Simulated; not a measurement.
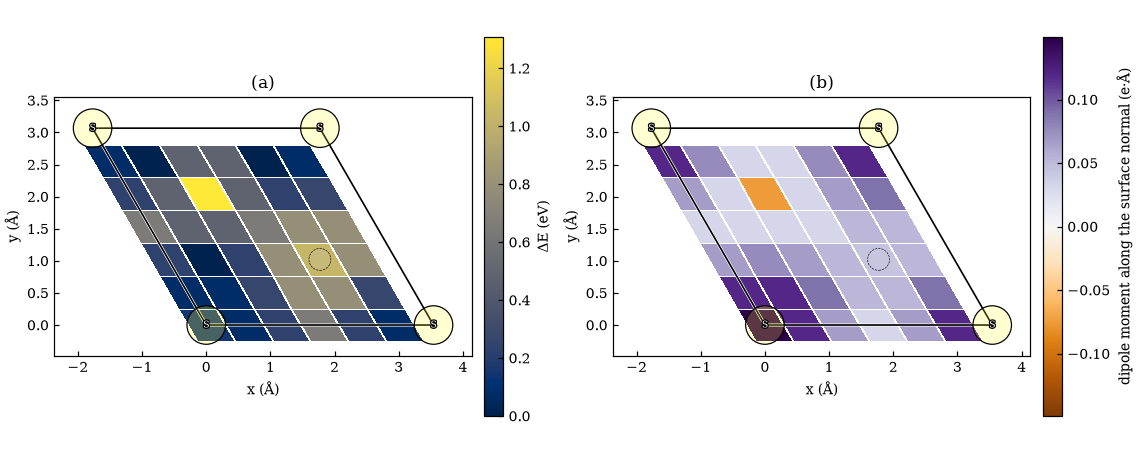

H on a two-dimensional sheet of PtS₂ (1T type) (3 atoms of substrate and one adsorbate in a 1 × 1 cell). H is moved over the surface cell; relaxed at each place: the height of the adsorbate's atoms; substrate rigid; the origin of the map has the adsorbate above S3. Places are given modulo a cell vector. The map is drawn in real space over the plane of the surface. Grid: 6 × 6 points; 10 points were computed and 26 follow by symmetry. Energies are in eV, from the lowest grid point. At some places the adsorbate sinks to or below the level of the top layer. The magnetic moment jumps between some neighbouring points. With one adsorbate in each 1 × 1 cell, its nearest image is 3.5 Å away, so neighbouring adsorbates interact. Level of theory: DFT PBE+D3(BJ), scalar-relativistic, plane waves, PAW. Settings: cutoff 420 eV, k-mesh 9×9×1, gaussian smearing 0.05 eV, spin-polarised.

Panel (a) is the energy and panel (b) the computed dipole moment along the surface normal on the same grid.

Drawn: one coloured cell a grid point, labelled circles for the atoms of the top layer and small ones for the second layer, the outline of one cell of the plane.

**How does the dipole moment along the surface normal vary over the map, and what is it at the lowest grid point?**

It runs from −0.07 e·Å at a place at or below the level of the top layer, (2/6, 4/6) of the cell vectors to 0.15 e·Å at the top site over a surface S atom, (0/6, 0/6) of the cell vectors. At the lowest grid point, (1/6, 2/6) of the cell vectors [nearest 1 S at 1.44 Å], it is 0.08 e·Å.

| second ↓, first → | 0/6 | 1/6 | 2/6 | 3/6 | 4/6 | 5/6 |
| --- | --- | --- | --- | --- | --- | --- |
| 5/6 | 0.12 | 0.08 | 0.03 | 0.03 | 0.08 | 0.12 |
| 4/6 | 0.07 | 0.03 | −0.07 | 0.03 | 0.07 | 0.09 |
| 3/6 | 0.03 | 0.03 | 0.03 | 0.03 | 0.05 | 0.05 |
| 2/6 | 0.07 | 0.08 | 0.07 | 0.05 | 0.04 | 0.05 |
| 1/6 | 0.12 | 0.12 | 0.09 | 0.05 | 0.05 | 0.09 |
| 0/6 | 0.15 | 0.12 | 0.07 | 0.03 | 0.07 | 0.12 |

PAW datasets: the set soft_1.

The run behind this (4 atoms in its input) needed 13 min (wall time) on one thread of Intel Xeon 6975P-C (Granite Rapids). The command was `dft run input.yaml --threads 1 --pin off --max-ram 3072MiB --backend cpu --events-out ev --progress --plain --runs-dir out`. The host was shared, so the time is rough. The program was a development build.
